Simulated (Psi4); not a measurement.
**CO (carbon monoxide) at PBE/def2-SVP**

Wanted: energy and gradient of CO (carbon monoxide). 

The results are computed with Psi4 1.11.

1 further run of the same task is left out (it didn't finish).

**The experiment to reproduce.**

NIST CCCBDB quotes, for the gas: dipole moment 0.11 D.

The results are compared with them further down.

## 1. Starting point

CO: 2 atoms, total charge 0, spin state singlet. SMILES: `[C-]#[O+]`. Geometry: relaxed at PBE0-D4/def2-TZVP.

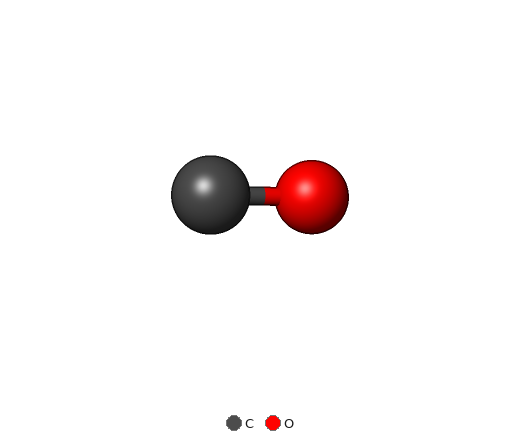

The structure, seen from a chosen angle (carbon dark grey, oxygen red).

## 2. Energy and gradient at PBE/def2-SVP

Contents of co.xyz:

```xyz
2
CO
C      0.479900    -0.155100     0.247200
O     -0.479900     0.155100    -0.247200
```

Contents of calc.py:

```python
import psi4

psi4.set_memory('1600 MB')
psi4.set_num_threads(1)
psi4.set_output_file('run.log', False)

with open('co.xyz') as f:
    atoms = ''.join(f.readlines()[2:])
geom = psi4.geometry('0 1\n' + atoms + 'symmetry c1\nno_reorient\nno_com')

options = {'basis': 'def2-SVP', 'puream': True, 'e_convergence': 1e-09, 'd_convergence': 1e-08, 'scf_type': 'pk', 'dft_radial_points': 99, 'dft_spherical_points': 590}
psi4.set_options(options)

E = psi4.gradient('pbe')
print('gradient / Eh bohr^-1')
print(E.np.round(6))
```

Started as:

```bash
$ python calc.py
```

run.log:

```text
[ 0.03811234 -0.01231762  0.01963195]]

    h
    h
    h

    -----------------------------------------------------------------------

    Memory:     1.5 GiB
    Threads:    1
                ecpint, einsums, f̶o̶r̶t̶e̶, gauxc, gcp, g̶d̶m̶a̶, geometric, g̶p̶u̶_̶d̶f̶c̶c̶,
                i̶n̶t̶e̶g̶r̶a̶t̶o̶r̶x̶x̶, i̶p̶i̶, libefp, m̶d̶i̶, m̶p̶2̶d̶, m̶r̶c̶c̶, ooo,
                o̶p̶e̶n̶f̶e̶r̶m̶i̶o̶n̶p̶s̶i̶4̶, pcmsolver, p̶s̶i̶4̶f̶o̶c̶k̶c̶i̶, p̶s̶i̶x̶a̶s̶,
                p̶y̶e̶i̶n̶s̶u̶m̶s̶, r̶e̶s̶p̶, s̶i̶m̶i̶n̶t̶, s̶n̶s̶m̶p̶2̶,
                v̶2̶r̶d̶m̶_̶c̶a̶s̶s̶c̶f̶

gradient() will perform analytic gradient computation.

   => Loading Basis Set <=

    Name: DEF2-SVP
    Role: ORBITAL
    Keyword: BASIS

         ---------------------------------------------------------
                                   SCF
                              RKS Reference
                        1 Threads,   1525 MiB Core
         ---------------------------------------------------------

  ==> Geometry <==

    Molecular point group: c1
    Full point group: C_inf_v

    Geometry (in Angstrom), charge = 0, multiplicity = 1:

       Center              X                  Y                   Z               Mass
    ------------   -----------------  -----------------  -----------------  -----------------
         C            0.479900000000    -0.155100000000     0.247200000000    12.000000000000
         O           -0.479900000000     0.155100000000    -0.247200000000    15.994914619570

  Running in c1 symmetry.

  Rotational constants: A = ************  B =      1.90881  C =      1.90881 [cm^-1]
  Rotational constants: A = ************  B =  57224.62196  C =  57224.62196 [MHz]
  Nuclear repulsion =   22.611783293223226

  Charge       = 0
  Multiplicity = 1
  Electrons    = 14
  Nalpha       = 7
  Nbeta        = 7

  ==> Algorithm <==

  SCF Algorithm Type is PK.
  DIIS enabled.
  MOM disabled.
  Fractional occupation disabled.
  Guess Type is SAD.
  Energy threshold   = 1.00e-09
  Density threshold  = 1.00e-08
  Integral threshold = 1.00e-12

  ==> Primary Basis <==

  Basis Set: DEF2-SVP
    Blend: DEF2-SVP
    Number of shells: 12
    Number of basis functions: 28
    Number of Cartesian functions: 30
    Spherical Harmonics?: true
    Max angular momentum: 2

  ==> DFT Potential <==

   => LibXC <=

    Version 7.1.2

   => Composite Functional: PBE <=

    PBE GGA Exchange-Correlation Functional

    Deriv               =              1
    GGA                 =           TRUE
    Meta                =          FALSE

    Exchange Hybrid     =          FALSE
    MP2 Hybrid          =          FALSE

   => Exchange Functionals <=

    1.0000     XC_GGA_X_PBE

   => Correlation Functionals <=

    1.0000     XC_GGA_C_PBE

   => LibXC Density Thresholds  <==

    XC_GGA_C_PBE:  1.00E-12
    XC_GGA_X_PBE:  1.00E-15

   => Molecular Quadrature <=

    Radial Scheme          =       TREUTLER
    Pruning Scheme         =           NONE
    Nuclear Scheme         =       TREUTLER

    Blocking Scheme        =         OCTREE
    BS radius alpha        =              1
    Pruning alpha          =              1
    Radial Points          =             99
    Spherical Points       =            590
    Total Points           =         110895
    Total Blocks           =            872
    Max Points             =            256
    Max Functions          =             28
    Weights Tolerance      =       1.00E-15

  ==> Integral Setup <==

  Using in-core PK algorithm.
   Calculation information:
      Number of atoms:                   2
      Number of AO shells:              12
      Number of primitives:             24
      Number of atomic orbitals:        30
      Number of basis functions:        28

      Integral cutoff                 1.00e-12
      Number of threads:                 1

  Performing in-core PK
  Using 165242 doubles for integral storage.
  We computed 3081 shell quartets total.
  Whereas there are 3081 unique shell quartets.

  ==> DiskJK: Disk-Based J/K Matrices <==

    J tasked:                  Yes
    K tasked:                   No
    wK tasked:                  No
    Memory [MiB]:             1058
    Schwarz Cutoff:          1E-12

  Cached 100.0% of DFT collocation blocks in 0.084 [GiB].

  Minimum eigenvalue in the overlap matrix is 1.8850570249E-02.
  Reciprocal condition number of the overlap matrix is 5.7376535416E-03.
    Using symmetric orthogonalization.

  ==> Pre-Iterations <==

  SCF Guess: Superposition of Atomic Densities via on-the-fly atomic UHF (no occupation information).

   -------------------------
    Irrep   Nso     Nmo
   -------------------------
     A         28      28
   -------------------------
    Total      28      28
   -------------------------

  ==> Iterations <==

                        Total Energy        Delta E     RMS |[F,P]|

   @RKS iter SAD:  -112.72899599931321   -1.12729e+02   0.00000e+00
   @RKS iter   1:  -113.04084651937518   -3.11851e-01   1.32339e-02 DIIS/ADIIS
   @RKS iter   2:  -112.92305837094919    1.17788e-01   2.43980e-02 DIIS/ADIIS
   @RKS iter   3:  -113.07747722035208   -1.54419e-01   7.50837e-03 DIIS/ADIIS
   @RKS iter   4:  -113.09842771749877   -2.09505e-02   8.85591e-04 DIIS/ADIIS
   @RKS iter   5:  -113.09867496838291   -2.47251e-04   1.03447e-04 DIIS/ADIIS
   @RKS iter   6:  -113.09867859713259   -3.62875e-06   1.94735e-05 DIIS
   @RKS iter   7:  -113.09867871720343   -1.20071e-07   6.40987e-07 DIIS
   @RKS iter   8:  -113.09867871733930   -1.35870e-10   6.57598e-08 DIIS
   @RKS iter   9:  -113.09867871734075   -1.44951e-12   2.35889e-09 DIIS
  Energy and wave function converged.

  ==> Post-Iterations <==

   Electrons on quadrature grid:
      Ntotal   =   13.9999999654 ; deviation = -3.458e-08

    Orbital Energies [Eh]
    ---------------------

    Doubly Occupied:

       1A    -18.864502     2A    -10.002702     3A     -1.064404
       4A     -0.505950     5A     -0.432771     6A     -0.432771
       7A     -0.321274

    Virtual:

       8A     -0.062018     9A     -0.062018    10A      0.199162
      11A      0.374749    12A      0.422266    13A      0.422266
      14A      0.684075    15A      0.787591    16A      0.891970
      17A      0.891970    18A      1.192946    19A      1.536163
      20A      1.536163    21A      1.600766    22A      1.600766
      23A      2.331490    24A      2.498057    25A      2.498057
      26A      3.073996    27A      3.073996    28A      3.487070

    Final Occupation by Irrep:
              A
    DOCC [     7 ]
    NA   [     7 ]
    NB   [     7 ]

  @RKS Final Energy:  -113.09867871734075

   => Energetics <=

    Nuclear Repulsion Energy =             22.6117832932232261
    One-Electron Energy =                -198.3311116303875679
    Two-Electron Energy =                  76.3788607027613295
    DFT Exchange-Correlation Energy =     -13.7582110829377378
    Empirical Dispersion Energy =           0.0000000000000000
    VV10 Nonlocal Energy =                  0.0000000000000000
    Total Energy =                       -113.0986787173407464

Computation Completed

Properties will be evaluated at   0.000000,   0.000000,   0.000000 [a0]

Properties computed using the SCF density matrix

 Multipole Moments:

 ------------------------------------------------------------------------------------
     Multipole            Electronic (a.u.)      Nuclear  (a.u.)        Total (a.u.)
 ------------------------------------------------------------------------------------

 L = 1.  Multiply by 2.5417464519 to convert [e a0] to [Debye]
 Dipole X            :          1.6858207           -1.8137591           -0.1279384
 Dipole Y            :         -0.5448443            0.5861930            0.0413487
 Dipole Z            :          0.8683786           -0.9342806           -0.0659020
 Magnitude           :                                                    0.1497365

 ------------------------------------------------------------------------------------

	total time  =          1 seconds =       0.02 minutes

         ------------------------------------------------------------
                                   SCF GRAD
         ------------------------------------------------------------

  ==> Geometry <==

    Molecular point group: c1
    Full point group: C_inf_v

    Geometry (in Angstrom), charge = 0, multiplicity = 1:

       Center              X                  Y                   Z               Mass
    ------------   -----------------  -----------------  -----------------  -----------------
         C            0.479900000000    -0.155100000000     0.247200000000    12.000000000000
         O           -0.479900000000     0.155100000000    -0.247200000000    15.994914619570

  Nuclear repulsion =   22.611783293223226

  ==> Basis Set <==

  Basis Set: DEF2-SVP
    Blend: DEF2-SVP
    Number of shells: 12
    Number of basis functions: 28
    Number of Cartesian functions: 30
    Spherical Harmonics?: true
    Max angular momentum: 2

  ==> DirectJKGrad: Integral-Direct SCF Gradients <==

    Gradient:                    1
    J tasked:                  Yes
    K tasked:                   No
    wK tasked:                  No
    Integrals threads:           1
    Schwarz Cutoff:          1E-12

  ==> DFT Potential <==

   => LibXC <=

    Version 7.1.2

   => Composite Functional: PBE <=

    PBE GGA Exchange-Correlation Functional

    Deriv               =              1
    GGA                 =           TRUE
    Meta                =          FALSE

    Exchange Hybrid     =          FALSE
    MP2 Hybrid          =          FALSE

   => Exchange Functionals <=

    1.0000     XC_GGA_X_PBE

   => Correlation Functionals <=

    1.0000     XC_GGA_C_PBE

   => LibXC Density Thresholds  <==

    XC_GGA_C_PBE:  1.00E-12
    XC_GGA_X_PBE:  1.00E-15

   => Molecular Quadrature <=

    Radial Scheme          =       TREUTLER
    Pruning Scheme         =           NONE
    Nuclear Scheme         =       TREUTLER

    Blocking Scheme        =         OCTREE
    BS radius alpha        =              1
    Pruning alpha          =              1
    Radial Points          =             99
    Spherical Points       =            590
    Total Points           =         110895
    Total Blocks           =            872
    Max Points             =            256
    Max Functions          =             28
    Weights Tolerance      =       1.00E-15

  -Total Gradient:
     Atom            X                  Y                   Z
    ------   -----------------  -----------------  -----------------
       1       -0.038110662674     0.012317073934    -0.019631081086
       2        0.038112343331    -0.012317617109     0.019631946804

	total time  =          0 seconds =       0.00 minutes
```

The script printed:

```text
gradient / Eh bohr^-1
[[-0.038111  0.012317 -0.019631]
 [ 0.038112 -0.012318  0.019632]]
```

It took 2.2 s on 1 thread of INTEL XEON PLATINUM 8581C at 2.30GHz (Emerald Rapids), shared host; peak memory 0.3 GiB.

## 3. Outcome

Level: PBE/def2-SVP.

```
                quantity          value
            total energy  -113.09868 Eh
           dipole moment         0.38 D
             HOMO energy       -8.74 eV
             LUMO energy       -1.69 eV
           HOMO–LUMO gap        7.05 eV
largest force on an atom     2.294 eV/Å
```

What this shows: The largest force is 2.29 eV/Å: the shape isn't a stationary point for this species at this level. Experiment gives 0.11 D for the dipole moment (NIST CCCBDB), so the computed value is 0.27 D (246 %) too high.
